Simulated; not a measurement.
Molecular dynamics, with input and output: C4H10Zn (part 1 of 2)

- system: C4H10Zn
- method: RKS BLYP-d3bj/6-31G*

The geometry comes from this level: PBE0-D4/def2-TZVP. Figures and captions count atoms from 1; the log counts them from 0 in places.

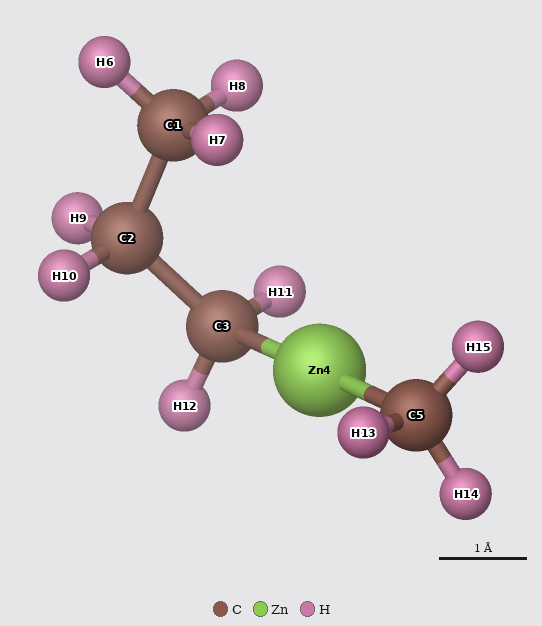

Figure 1. The input geometry (ball-and-stick view, seen at a tilt; atoms are numbered from 1 in the order of the input). Sticks mark near contacts. Bond lengths as drawn: C–C 1.52 to 1.53 Å, C–H 1.09 to 1.10 Å and C–Zn 1.95 to 1.96 Å.

Input file
```yaml
crystal:
  periodic: [false, false, false]
  atoms:
    - {symbol: C, position_ang: [-0.023073, -0.015913, 2.025534]}
    - {symbol: C, position_ang: [1.191280, -0.405415, 1.199304]}
    - {symbol: C, position_ang: [0.826853, -1.052150, -0.135404]}
    - {symbol: Zn, position_ang: [-0.300063, 0.036634, -1.310192]}
    - {symbol: C, position_ang: [-1.409642, 1.113349, -2.490272]}
    - {symbol: H, position_ang: [0.259214, 0.403794, 2.994290]}
    - {symbol: H, position_ang: [-0.632921, 0.733709, 1.507957]}
    - {symbol: H, position_ang: [-0.663964, -0.882718, 2.212233]}
    - {symbol: H, position_ang: [1.813739, -1.088765, 1.791642]}
    - {symbol: H, position_ang: [1.809607, 0.483285, 1.030023]}
    - {symbol: H, position_ang: [0.298541, -1.996810, 0.047626]}
    - {symbol: H, position_ang: [1.734643, -1.323976, -0.686577]}
    - {symbol: H, position_ang: [-1.051441, 2.145432, -2.534655]}
    - {symbol: H, position_ang: [-1.406596, 0.715179, -3.508541]}
    - {symbol: H, position_ang: [-2.446177, 1.134365, -2.142967]}
basis:
  gaussian: {orbitals: "6-31G*"}
hamiltonian: {xc: {name: BLYP}, dispersion: d3bj}
md: {timestep: 1 fs, n_steps: 20, ensemble: nve, temperature: 1000, initial_velocities: maxwell_boltzmann, seed: 191}
```

Machine: 2 CPU threads, shared host.

Launch command:
```bash
dft run in.yaml --threads 2 --pin off --events-out ev --progress --plain --max-ram 32768MiB --backend cpu
```

Log
```
Functional definition: BLYP
  name "BLYP"
  cite "Becke, Phys. Rev. A 38, 3098 (1988) doi:10.1103/PhysRevA.38.3098"
  cite "Lee, Yang & Parr, Phys. Rev. B 37, 785 (1988) doi:10.1103/PhysRevB.37.785"
  parameter beta = 0.0042
  parameter a = 0.04918
  parameter b = 0.132
  parameter c = 0.2533
  parameter d = 0.349
  exchange = b88_x(beta = beta)
  correlation = lyp_c(a = a, b = b, c = c, d = d)
1498 factors; their error is unknown
mean field evaluation 1: about -52698.3203 eV, gradient 1.1e2 eV
mean field evaluation 2: about -52637.5187 eV, gradient 1.9e2 eV
mean field evaluation 4: about -52720.2566 eV, gradient 2.1e1 eV
mean field evaluation 8: about -52721.2923 eV, gradient 2.5e-1 eV
mean field evaluation 16: about -52721.2134 eV, gradient 1.9e-3 eV
mean field -52721.21335578 eV, -1937.4688551029 hartree, gradient 2.9e-5 eV, S^2 0.000000; 0 other end points of the search recorded, 0 dependent functions left out
the calculation of the forces begins
reference -52721.21373536 eV, -1937.4688690525 hartree; 32, 32 occupied and 84, 84 virtual orbitals, 1498 factors
md step     0: t =     0.00 fs  T =  1000.0 K  F+E_penalty+E_count = -52721.82664605 eV  E_kin = 1.680380 eV  conserved = -52720.14626607 eV  (31 SCF iters)
these checks for a lower state are left out or cut short: starts, cluster_reference, orbital_swaps, neighbouring_geometries, increment
1498 factors; their error is unknown
mean field -52720.99598395 eV, -1937.4608668355 hartree, gradient 1.2e-5 eV, S^2 0.000000; 0 other end points of the search recorded, 0 dependent functions left out
[... from here on the field's lines of each further geometry are left out, up to the last ...]
md step     1: t =     1.00 fs  T =   879.6 K  F+E_penalty+E_count = -52721.61094314 eV  E_kin = 1.478074 eV  conserved = -52720.13286890 eV  (30 SCF iters, 3 dispersion substeps)
md step     2: t =     2.00 fs  T =   693.5 K  F+E_penalty+E_count = -52721.26813084 eV  E_kin = 1.165414 eV  conserved = -52720.10271724 eV  (31 SCF iters, 3 dispersion substeps)
md step     3: t =     3.00 fs  T =   644.6 K  F+E_penalty+E_count = -52721.19831420 eV  E_kin = 1.083104 eV  conserved = -52720.11521053 eV  (31 SCF iters, 3 dispersion substeps)
md step     4: t =     4.00 fs  T =   668.7 K  F+E_penalty+E_count = -52721.25811729 eV  E_kin = 1.123648 eV  conserved = -52720.13446886 eV  (31 SCF iters, 3 dispersion substeps)
md step     5: t =     5.00 fs  T =   613.8 K  F+E_penalty+E_count = -52721.16033980 eV  E_kin = 1.031436 eV  conserved = -52720.12890339 eV  (31 SCF iters, 3 dispersion substeps)
md step     6: t =     6.00 fs  T =   490.2 K  F+E_penalty+E_count = -52720.94226293 eV  E_kin = 0.823803 eV  conserved = -52720.11845993 eV  (31 SCF iters, 3 dispersion substeps)
md step     7: t =     7.00 fs  T =   379.4 K  F+E_penalty+E_count = -52720.75024768 eV  E_kin = 0.637601 eV  conserved = -52720.11264638 eV  (31 SCF iters, 3 dispersion substeps)
md step     8: t =     8.00 fs  T =   339.6 K  F+E_penalty+E_count = -52720.68037096 eV  E_kin = 0.570711 eV  conserved = -52720.10966026 eV  (31 SCF iters, 3 dispersion substeps)
md step     9: t =     9.00 fs  T =   398.8 K  F+E_penalty+E_count = -52720.78100301 eV  E_kin = 0.670144 eV  conserved = -52720.11085902 eV  (31 SCF iters, 3 dispersion substeps)
md step    10: t =    10.00 fs  T =   537.5 K  F+E_penalty+E_count = -52721.02532755 eV  E_kin = 0.903220 eV  conserved = -52720.12210754 eV  (31 SCF iters, 3 dispersion substeps)
md step    11: t =    11.00 fs  T =   658.3 K  F+E_penalty+E_count = -52721.24342643 eV  E_kin = 1.106129 eV  conserved = -52720.13729743 eV  (31 SCF iters, 3 dispersion substeps)
md step    12: t =    12.00 fs  T =   647.4 K  F+E_penalty+E_count = -52721.22576752 eV  E_kin = 1.087839 eV  conserved = -52720.13792808 eV  (30 SCF iters, 3 dispersion substeps)
md step    13: t =    13.00 fs  T =   523.9 K  F+E_penalty+E_count = -52720.99489418 eV  E_kin = 0.880362 eV  conserved = -52720.11453168 eV  (30 SCF iters, 3 dispersion substeps)
md step    14: t =    14.00 fs  T =   468.4 K  F+E_penalty+E_count = -52720.89155724 eV  E_kin = 0.787057 eV  conserved = -52720.10449986 eV  (31 SCF iters, 3 dispersion substeps)
md step    15: t =    15.00 fs  T =   545.1 K  F+E_penalty+E_count = -52721.04456904 eV  E_kin = 0.915893 eV  conserved = -52720.12867623 eV  (30 SCF iters, 3 dispersion substeps)
md step    16: t =    16.00 fs  T =   597.7 K  F+E_penalty+E_count = -52721.13871356 eV  E_kin = 1.004430 eV  conserved = -52720.13428359 eV  (31 SCF iters, 3 dispersion substeps)
md step    17: t =    17.00 fs  T =   552.1 K  F+E_penalty+E_count = -52721.05172216 eV  E_kin = 0.927672 eV  conserved = -52720.12405034 eV  (30 SCF iters, 3 dispersion substeps)
md step    18: t =    18.00 fs  T =   470.3 K  F+E_penalty+E_count = -52720.90690012 eV  E_kin = 0.790238 eV  conserved = -52720.11666174 eV  (30 SCF iters, 3 dispersion substeps)
md step    19: t =    19.00 fs  T =   419.2 K  F+E_penalty+E_count = -52720.81792441 eV  E_kin = 0.704364 eV  conserved = -52720.11356034 eV  (31 SCF iters, 3 dispersion substeps)
the calculation of the forces begins
reference -52720.21496692 eV, -1937.4321649891 hartree; 32, 32 occupied and 84, 84 virtual orbitals, 1498 factors
1498 factors; their error is unknown
mean field -52720.21458861 eV, -1937.4321510865 hartree, gradient 1.3e-5 eV, S^2 0.000000; 1 other end points of the search recorded, 0 dependent functions left out
the calculation of the forces begins
reference -52720.21496692 eV, -1937.4321649891 hartree; 32, 32 occupied and 84, 84 virtual orbitals, 1498 factors
md step    20: t =    20.00 fs  T =   432.6 K  F+E_penalty+E_count = -52720.83946571 eV  E_kin = 0.726920 eV  conserved = -52720.11254563 eV  (53 SCF iters, 3 dispersion substeps)
```

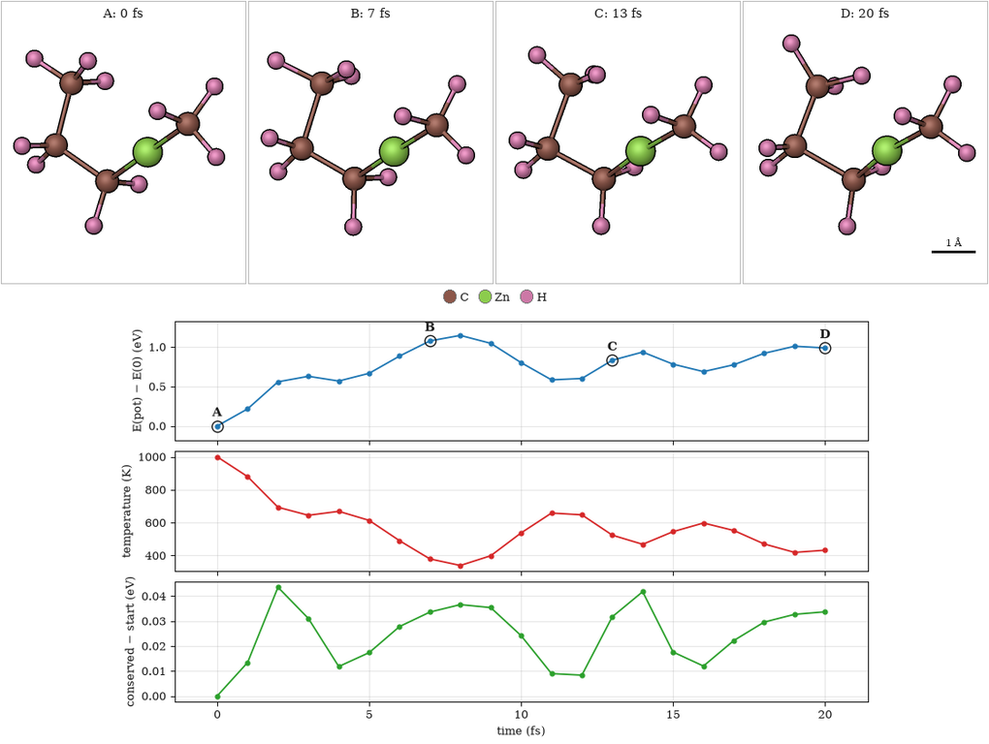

Figure 2. Frames of the molecular dynamics (ball-and-stick, seen at a tilt) above the curves, on which the letters mark them. The trajectory kept here has 21 frames over 20 fs. The temperature starts at 1000 K, ranges from 340 to 1000 K and averages 532 K over the second half. The potential energy ends 0.987 eV above its first value. The conserved quantity stays within 0.044 eV. After an unweighted best fit of the last frame on the first, the root-mean-square displacement is 0.33 Å, and H7 has moved furthest (0.79 Å).

```
Total energy: -52720.83984402 eV, -1937.4551287989 hartree
Atom 0 at    -0.027898    -0.093357     1.936691 Å, force    -3.045899     1.984347     0.014304 eV/Å
Atom 1 at     1.262716    -0.370096     1.180570 Å, force    -0.358811    -1.828293    -0.591220 eV/Å
Atom 2 at     0.711781    -1.094051    -0.167221 Å, force     1.669342     0.579307     1.432435 eV/Å
Atom 3 at    -0.280223     0.074347    -1.272930 Å, force    -0.298110    -0.049277    -0.732925 eV/Å
Atom 4 at    -1.389827     1.030912    -2.516542 Å, force    -0.939956     0.776673     0.671449 eV/Å
Atom 5 at    -0.190863     0.785177     2.699798 Å, force     0.942738    -1.177175    -1.215565 eV/Å
Atom 6 at    -0.961944     0.116559     1.094286 Å, force     2.201604    -0.386170     1.987915 eV/Å
Atom 7 at    -0.358560    -0.987642     2.476282 Å, force    -0.122100    -0.248716     0.004643 eV/Å
Atom 8 at     2.041673    -0.980053     1.781384 Å, force    -1.253347     0.382407    -0.652769 eV/Å
Atom 9 at     1.800735     0.477542     0.866026 Å, force     0.746073     1.769806    -0.215434 eV/Å
Atom 10 at    -0.003811    -1.779044     0.245600 Å, force    -0.655315    -1.140364    -0.011716 eV/Å
Atom 11 at     1.515906    -1.666423    -0.642654 Å, force     0.118300    -0.161535    -0.252987 eV/Å
Atom 12 at    -1.023403     2.058873    -2.667012 Å, force     0.284322     0.055759    -0.324882 eV/Å
Atom 13 at    -1.643221     0.597415    -3.487589 Å, force     0.447013    -0.299124    -0.345011 eV/Å
Atom 14 at    -2.407383     1.238498    -2.097964 Å, force     0.264146    -0.257646     0.231764 eV/Å
Dipole moment:     0.038210     0.011208     0.082308 e Å
```

Trajectory as extended XYZ (Å, eV, eV/Å), 21 frames, from step=0 to step=20
```
15
Properties=species:S:1:pos:R:3:forces:R:3 step=0 time_fs=0.0 energy=-52721.82665 temperature=1000.0
C    -0.0231   -0.0159    2.0255   -0.1457   0.0727   0.1618
C     1.1913   -0.4054    1.1993    0.1355   0.0101  -0.0869
C     0.8269   -1.0521   -0.1354   -0.4162   0.2944  -0.5974
Zn   -0.3001    0.0366   -1.3102    0.0605  -0.0106   0.1362
C    -1.4096    1.1133   -2.4903    0.4140  -0.4010   0.4402
H     0.2592    0.4038    2.9943    0.0712   0.1379   0.3251
H    -0.6329    0.7337    1.5080   -0.1903   0.2210  -0.2076
H    -0.6640   -0.8827    2.2122   -0.2170  -0.2700   0.0648
H     1.8137   -1.0888    1.7916    0.2077  -0.2168   0.1901
H     1.8096    0.4833    1.0300    0.2112   0.2832  -0.0498
H     0.2985   -1.9968    0.0476   -0.1310  -0.2985   0.0777
H     1.7346   -1.3240   -0.6866    0.2883  -0.0997  -0.1483
H    -1.0514    2.1454   -2.5347    0.0765   0.3346  -0.0426
H    -1.4066    0.7152   -3.5085   -0.0283  -0.0919  -0.3347
H    -2.4462    1.1344   -2.1430   -0.3364   0.0346   0.0715
15
Properties=species:S:1:pos:R:3:forces:R:3 step=1 time_fs=1.0 energy=-52721.61094 temperature=879.6
C    -0.0348   -0.0190    2.0222    1.1459  -2.6521   0.0502
C     1.2026   -0.4107    1.1909   -0.3303   1.3603  -0.0953
C     0.8240   -1.0472   -0.1232   -0.6753  -0.3482  -1.2008
Zn   -0.2990    0.0387   -1.3080    0.0881  -0.0400   0.0839
C    -1.4131    1.1086   -2.4951    0.8640  -0.3120   0.2441
H     0.2808    0.4289    2.9211    0.2939   0.6498   1.7228
H    -0.5970    0.6635    1.5009   -1.7271   2.0556  -1.5843
H    -0.6869   -0.8937    2.2271    0.1945   0.1059   0.0977
H     1.8235   -1.0722    1.7611    0.7145  -0.6903   0.7089
H     1.8008    0.5349    1.0472   -0.1963  -0.5647  -0.0754
H     0.2728   -2.0028    0.0474    0.0819   0.1980   0.1427
H     1.7024   -1.3607   -0.7064    0.3044   0.0246  -0.0386
H    -1.0285    2.1368   -2.5417   -0.0651   0.2168   0.0314
H    -1.4092    0.7276   -3.5260   -0.1344  -0.1081  -0.0980
H    -2.4301    1.1274   -2.1125   -0.5586   0.1044   0.0106
15
Properties=species:S:1:pos:R:3:forces:R:3 step=2 time_fs=2.0 energy=-52721.26813 temperature=693.5
C    -0.0456   -0.0243    2.0189    2.1228  -4.4423   0.3912
C     1.2137   -0.4150    1.1824   -0.6892   2.2779   0.1079
C     0.8206   -1.0425   -0.1119   -0.8013  -0.9560  -1.8909
Zn   -0.2980    0.0407   -1.3057    0.1083  -0.0659   0.0340
C    -1.4159    1.1035   -2.4997    1.1145  -0.1733   0.0691
H     0.3052    0.4602    2.8643    0.3617   0.9711   2.4251
H    -0.5776    0.6130    1.4786   -2.7742   3.2387  -2.6819
H    -0.7080   -0.9037    2.2429    0.5283   0.4188   0.1274
H     1.8401   -1.0623    1.7374    1.0211  -0.9326   1.0232
H     1.7900    0.5810    1.0637   -0.4356  -1.2241  -0.1441
H     0.2477   -2.0068    0.0486    0.2604   0.5951   0.2171
H     1.6731   -1.3973   -0.7266    0.2087   0.1933   0.1528
H    -1.0061    2.1303   -2.5485   -0.2264   0.0410   0.1029
H    -1.4130    0.7389   -3.5445   -0.2317  -0.1067   0.1789
H    -2.4193    1.1214   -2.0820   -0.5674   0.1650  -0.1128
15
Properties=species:S:1:pos:R:3:forces:R:3 step=3 time_fs=3.0 energy=-52721.19831 temperature=644.6
C    -0.0547   -0.0331    2.0159    2.0366  -3.6141   0.2780
C     1.2242   -0.4173    1.1740   -0.7419   2.5119   0.6374
C     0.8166   -1.0385   -0.1021   -0.8201  -1.4333  -2.5598
Zn   -0.2970    0.0427   -1.3035    0.1172  -0.0854  -0.0147
C    -1.4177    1.0983   -2.5043    1.1401  -0.0295   0.0083
H     0.3331    0.5009    2.8308    0.0055   0.7380   2.0295
H    -0.5847    0.5935    1.4306   -2.2576   2.5375  -2.1968
H    -0.7240   -0.9097    2.2600    0.7163   0.5792   0.1545
H     1.8665   -1.0613    1.7235    0.9184  -0.7690   0.9678
H     1.7752    0.6155    1.0788   -0.5009  -1.6146  -0.2422
H     0.2252   -2.0052    0.0519    0.3601   0.8226   0.2954
H     1.6458   -1.4319   -0.7454    0.0891   0.3760   0.3677
H    -0.9860    2.1242   -2.5543   -0.3739  -0.1191   0.1625
H    -1.4191    0.7492   -3.5612   -0.3095  -0.1119   0.4154
H    -2.4140    1.1169   -2.0525   -0.3795   0.2118  -0.3030
15
Properties=species:S:1:pos:R:3:forces:R:3 step=4 time_fs=4.0 energy=-52721.25812 temperature=668.7
C    -0.0621   -0.0448    2.0132    1.4943  -1.1494  -0.3486
C     1.2341   -0.4177    1.1661   -0.5439   2.1609   1.3744
C     0.8119   -1.0357   -0.0944   -0.7650  -1.7162  -3.0911
Zn   -0.2959    0.0447   -1.3012    0.1125  -0.0972  -0.0638
C    -1.4187    1.0931   -2.5088    1.0044   0.0830   0.0886
H     0.3610    0.5486    2.8167   -0.6562   0.0528   1.0259
H    -0.6134    0.5983    1.3617   -0.8602   0.8315  -0.5702
H    -0.7331   -0.9102    2.2785    0.7378   0.5654   0.1782
H     1.9017   -1.0676    1.7188    0.4500  -0.2892   0.6126
H     1.7555    0.6345    1.0916   -0.4205  -1.7273  -0.3503
H     0.2062   -1.9957    0.0580    0.3626   0.8614   0.3685
H     1.6193   -1.4630   -0.7606    0.0177   0.5304   0.5417
H    -0.9694    2.1169   -2.5586   -0.4774  -0.2096   0.2027
H    -1.4281    0.7585   -3.5739   -0.3602  -0.1380   0.5533
H    -2.4123    1.1145   -2.0260   -0.0957   0.2415  -0.5219
15
Properties=species:S:1:pos:R:3:forces:R:3 step=5 time_fs=5.0 energy=-52721.16034 temperature=613.8
C    -0.0684   -0.0574    2.0101    1.3112   1.1476  -0.8715
C     1.2436   -0.4164    1.1592   -0.3580   1.4683   2.0590
C     0.8065   -1.0343   -0.0892   -0.6496  -1.7603  -3.3988
Zn   -0.2948    0.0467   -1.2990    0.0943  -0.1025  -0.1155
C    -1.4188    1.0880   -2.5133    0.8014   0.1438   0.2840
H     0.3826    0.5968    2.8124   -1.2775  -0.6816   0.0967
H    -0.6504    0.6110    1.2873    0.2662  -0.5135   0.8839
H    -0.7352   -0.9052    2.2987    0.6057   0.3942   0.2040
H     1.9412   -1.0768    1.7200   -0.1415   0.2502   0.1782
H     1.7318    0.6369    1.1010   -0.2111  -1.5425  -0.4530
H     0.1906   -1.9779    0.0676    0.2617   0.7151   0.4301
H     1.5930   -1.4890   -0.7706    0.0287   0.6208   0.6298
H    -0.9574    2.1077   -2.5609   -0.5183  -0.2045   0.2187
H    -1.4406    0.7664   -3.5814   -0.3805  -0.1881   0.5656
H    -2.4115    1.1144   -2.0044    0.1670   0.2530  -0.7111
```

Cost: the run behind this (15 atoms in its input) took 46 s of wall time on 2 threads of AMD EPYC 7R13. The machine was shared with other jobs. The program was a development build.
